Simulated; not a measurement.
# C3AlN3: geometry relaxation

- system: C3AlN3 (Al(CN)3)
- method: RKS PBE-D4/def2-SVP

The geometry: GFN2-xTB start. Figures and captions count atoms from 1; the log counts them from 0 in places.

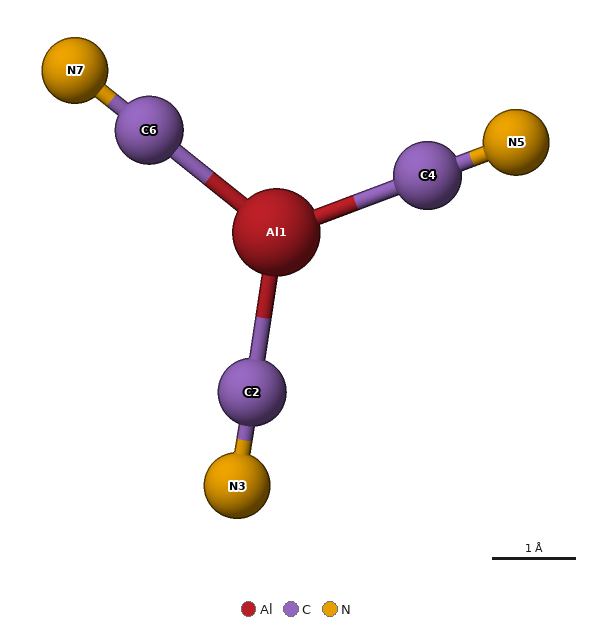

**Figure 1.** The input geometry (ball-and-stick view, seen on its broad side; atoms are numbered from 1 in the order of the input). Sticks mark near contacts. Bond lengths as drawn: Al–C 1.97 Å and C–N 1.15 Å.

Key numbers:

```json
{"quantity": "outcome", "value": "converged"}
{"quantity": "total energy", "value": "−14156.5051 eV"}
{"quantity": "mean-field energy", "value": "−14156.3391 eV"}
{"quantity": "dispersion energy", "value": "−0.1660 eV"}
{"quantity": "HOMO", "value": "−8.98 eV"}
{"quantity": "LUMO", "value": "−4.56 eV"}
{"quantity": "largest force (length of the vector) at the end", "value": "0.007 eV/Å"}
{"quantity": "dipole moment", "value": "0.01 D"}
{"quantity": "hardware", "value": "4 threads of Arm Neoverse V1, 23 GiB of memory available, shared host"}
{"quantity": "wall time", "value": "2.6 s (CPU time 8.8 s)"}
{"quantity": "peak memory", "value": "0.13 GiB"}
```

Input:
```yaml
crystal:
  periodic: [false, false, false]
  atoms:
    - {symbol: Al, position_ang: [-0.003450, 0.001650, 0.000120]}
    - {symbol: C, position_ang: [1.963920, 0.020390, -0.000820]}
    - {symbol: N, position_ang: [3.115500, 0.020810, 0.002710]}
    - {symbol: C, position_ang: [-0.998860, 1.699140, -0.014280]}
    - {symbol: N, position_ang: [-1.579550, 2.693550, -0.025900]}
    - {symbol: C, position_ang: [-0.967120, -1.715670, 0.016060]}
    - {symbol: N, position_ang: [-1.530450, -2.719870, 0.022110]}
basis:
  gaussian: {orbitals: def2-SVP}
hamiltonian: {xc: pbe, dispersion: d4}
scf: {lower_state_search: "off"}
output: {orbitals: {seedname: orbitals}}
relax: {f_tol: 0.02, max_steps: 100}
```

Launched with:
```bash
dft run in.yaml --threads 4 --pin off --events-out ev --progress --plain --max-ram 4787MiB
```

The program's output:
```
Functional definition: PBE
  name "PBE"
  cite "Perdew, Burke & Ernzerhof, Phys. Rev. Lett. 77, 3865 (1996) doi:10.1103/PhysRevLett.77.3865"
  parent pbe
  parameter kappa = 0.804
  parameter beta = 0.06672455060314922
  exchange = pbe_x(kappa = kappa, mu = beta*pi^2/3)
  correlation = pbe_c(beta = beta)
these checks for a lower state are left out or cut short: stability, starts, cluster_reference, orbital_swaps, neighbouring_geometries, increment
1183 factors; their error is unknown
mean field evaluation 1: about -14143.3503 eV, gradient 7.0e1 eV
mean field evaluation 2: about -14059.3270 eV, gradient 1.9e2 eV
mean field evaluation 4: about -14155.5285 eV, gradient 1.9e1 eV
mean field evaluation 8: about -14156.2470 eV, gradient 6.8e-2 eV
mean field evaluation 16: about -14156.1791 eV, gradient 5.6e-5 eV
mean field -14156.17906246 eV, -520.2299851427 hartree, gradient 2.0e-6 eV, S^2 0.000000; 0 other end points of the search recorded, 0 dependent functions left out
the calculation of the forces begins
reference -14156.17909440 eV, -520.2299863164 hartree; 26, 26 occupied and 76, 76 virtual orbitals, 1183 factors
relax step   1: F+E_penalty+E_count = -14156.34198749 eV  Δ(F+E_penalty+E_count) = +0.000e0 eV  max|allowed force component| = 3.678e0 eV/Å  Δτ_max = 0.0000 Å  (17 SCF iters, accepted)
these checks for a lower state are left out or cut short: stability, starts, cluster_reference, orbital_swaps, neighbouring_geometries, increment
1183 factors; their error is unknown
mean field -14156.33395744 eV, -520.2356774282 hartree, gradient 2.3e-6 eV, S^2 0.000000; 0 other end points of the search recorded, 0 dependent functions left out
the calculation of the forces begins
reference -14156.33398925 eV, -520.2356785972 hartree; 26, 26 occupied and 76, 76 virtual orbitals, 1183 factors
relax step   2: F+E_penalty+E_count = -14156.49875178 eV  Δ(F+E_penalty+E_count) = -1.568e-1 eV  max|allowed force component| = 1.408e-1 eV/Å  Δτ_max = 0.0367 Å  (19 SCF iters, accepted)
these checks for a lower state are left out or cut short: stability, starts, cluster_reference, orbital_swaps, neighbouring_geometries, increment
1183 factors; their error is unknown
mean field evaluation 32: about -14156.3391 eV, gradient 6.8e-7 eV
mean field -14156.33906823 eV, -520.2358652464 hartree, gradient 6.8e-7 eV, S^2 0.000000; 0 other end points of the search recorded, 0 dependent functions left out
the calculation of the forces begins
reference -14156.33910005 eV, -520.2358664156 hartree; 26, 26 occupied and 76, 76 virtual orbitals, 1183 factors
relax step   3: F+E_penalty+E_count = -14156.50505590 eV  Δ(F+E_penalty+E_count) = -6.304e-3 eV  max|allowed force component| = 2.203e-2 eV/Å  Δτ_max = 0.0164 Å  (21 SCF iters, accepted)
these checks for a lower state are left out or cut short: stability, starts, cluster_reference, orbital_swaps, neighbouring_geometries, increment
1183 factors; their error is unknown
mean field -14156.33906469 eV, -520.2358651160 hartree, gradient 1.7e-6 eV, S^2 0.000000; 0 other end points of the search recorded, 0 dependent functions left out
the calculation of the forces begins
reference -14156.33909651 eV, -520.2358662853 hartree; 26, 26 occupied and 76, 76 virtual orbitals, 1183 factors
relax step   4: F+E_penalty+E_count = -14156.50507040 eV  Δ(F+E_penalty+E_count) = -1.450e-5 eV  max|allowed force component| = 6.794e-3 eV/Å  Δτ_max = 0.0007 Å  (13 SCF iters, accepted)
```

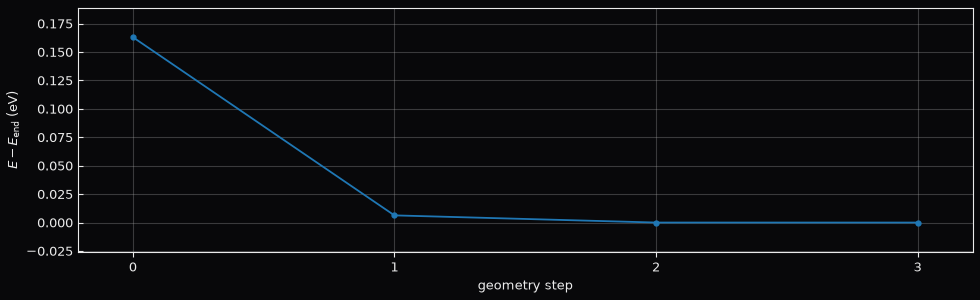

**Figure 2.** Progress of the relaxation, step by step (the first geometry is step 0 here and step 1 in the log).

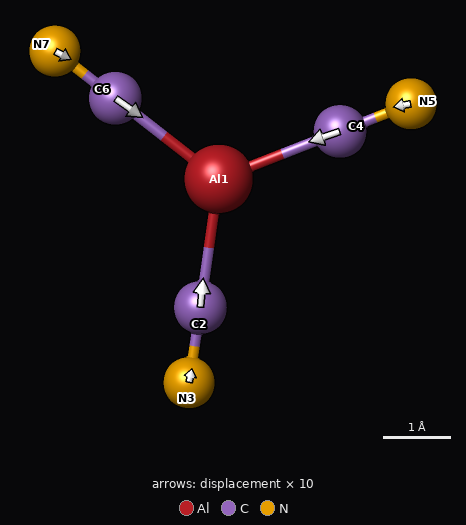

**Figure 3.** The starting structure with the displacements as white arrows, magnified 10 times (ball-and-stick view, seen at a tilt). The two geometries are laid on each other by the best rigid fit. The energy falls by 0.163 eV in 3 geometry steps. Largest force component: 3.7 eV/Å at the start, 0.0068 eV/Å at the end. C6 moves most after the best rigid fit: 0.052 Å. By element the largest moves are C 0.052 Å, N 0.029 Å, Al 0.003 Å. Among the contacts that change: Al1–C2 1.967 → 1.918 Å, C2–N3 1.152 → 1.175 Å. (Atoms are counted from 1 in the order of the input.)

```
Total energy: -14156.50510222 eV, -520.2419668828 hartree
Atom 0 at    -0.000585     0.001246     0.000292 Å, force     0.000024     0.002017     0.000532 eV/Å
Atom 1 at     1.917494     0.017963    -0.000122 Å, force     0.001293    -0.006794     0.002760 eV/Å
Atom 2 at     3.092713     0.021958     0.002246 Å, force    -0.001102     0.004415    -0.001704 eV/Å
Atom 3 at    -0.974755     1.653519    -0.014367 Å, force     0.000873     0.002014    -0.002103 eV/Å
Atom 4 at    -1.570051     2.666762    -0.025363 Å, force    -0.000556    -0.001502     0.001317 eV/Å
Atom 5 at    -0.943687    -1.668947     0.015137 Å, force    -0.000801    -0.001167    -0.002130 eV/Å
Atom 6 at    -1.521139    -2.692501     0.022177 Å, force     0.000268     0.001015     0.001329 eV/Å
Dipole moment:    -0.000795     0.001580     0.000396 e Å
Checks for a lower state left out: stability, starts, cluster_reference, orbital_swaps, neighbouring_geometries, increment
```

Trajectory as extended XYZ (Å, eV, eV/Å), 4 frames, from step=1 to step=4:
```
7
Properties=species:S:1:pos:R:3:forces:R:3 step=1 energy=-14156.34199
Al   -0.0034    0.0016    0.0001   -0.0009  -0.0099   0.0024
C     1.9639    0.0204   -0.0008   -3.6777  -0.0239  -0.0043
N     3.1155    0.0208    0.0027    2.8783   0.0095   0.0060
C    -0.9989    1.6991   -0.0143    1.8515  -3.1843   0.0310
N    -1.5796    2.6936   -0.0259   -1.4501   2.4831  -0.0267
C    -0.9671   -1.7157    0.0161    1.8158   3.2534  -0.0260
N    -1.5305   -2.7199    0.0221   -1.4169  -2.5278   0.0176
7
Properties=species:S:1:pos:R:3:forces:R:3 step=2 energy=-14156.49875
Al   -0.0015    0.0017    0.0004   -0.0002  -0.0016   0.0008
C     1.9316    0.0190   -0.0005   -0.1408  -0.0124   0.0041
N     3.1079    0.0206    0.0025   -0.1213   0.0061  -0.0026
C    -0.9825    1.6675   -0.0142    0.0719  -0.1228  -0.0020
N    -1.5774    2.6822   -0.0258    0.0603  -0.1052   0.0030
C    -0.9506   -1.6829    0.0156    0.0700   0.1291  -0.0044
N    -1.5275   -2.7080    0.0220    0.0601   0.1068   0.0011
7
Properties=species:S:1:pos:R:3:forces:R:3 step=3 energy=-14156.50506
Al   -0.0008    0.0014    0.0003    0.0009   0.0024   0.0006
C     1.9174    0.0183   -0.0003    0.0193  -0.0080   0.0032
N     3.0928    0.0212    0.0023   -0.0220   0.0051  -0.0020
C    -0.9750    1.6539   -0.0142   -0.0085   0.0175  -0.0026
N    -1.5701    2.6674   -0.0255    0.0099  -0.0196   0.0017
C    -0.9435   -1.6692    0.0153   -0.0101  -0.0168  -0.0024
N    -1.5207   -2.6931    0.0221    0.0106   0.0193   0.0014
7
Properties=species:S:1:pos:R:3:forces:R:3 step=4 energy=-14156.50507
Al   -0.0006    0.0012    0.0003    0.0000   0.0020   0.0005
C     1.9175    0.0180   -0.0001    0.0013  -0.0068   0.0028
N     3.0927    0.0220    0.0022   -0.0011   0.0044  -0.0017
C    -0.9748    1.6535   -0.0144    0.0009   0.0020  -0.0021
N    -1.5701    2.6668   -0.0254   -0.0006  -0.0015   0.0013
C    -0.9437   -1.6689    0.0151   -0.0008  -0.0012  -0.0021
N    -1.5211   -2.6925    0.0222    0.0003   0.0010   0.0013
```

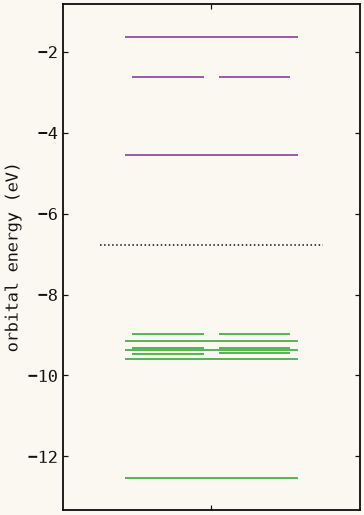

**Figure 4.** Orbital energies near the frontier; the dotted line parts filled from empty levels, and levels within 0.02 eV of each other stand side by side. Highest filled −8.98 eV, lowest empty −4.56 eV, 4.42 eV apart.

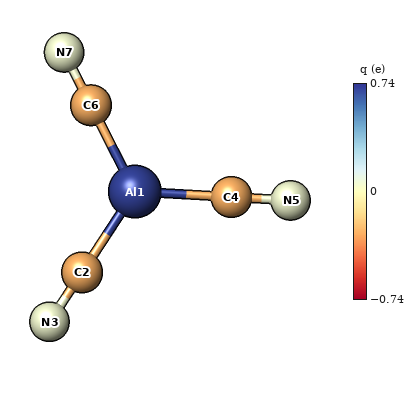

**Figure 5.** Mulliken charges, as the colour of each atom (ball-and-stick view, seen on its broad side; atoms are numbered from 1 in the order of the input; Mulliken charges depend strongly on the basis). By element: Al +0.70, C −0.28 and N +0.05 e.
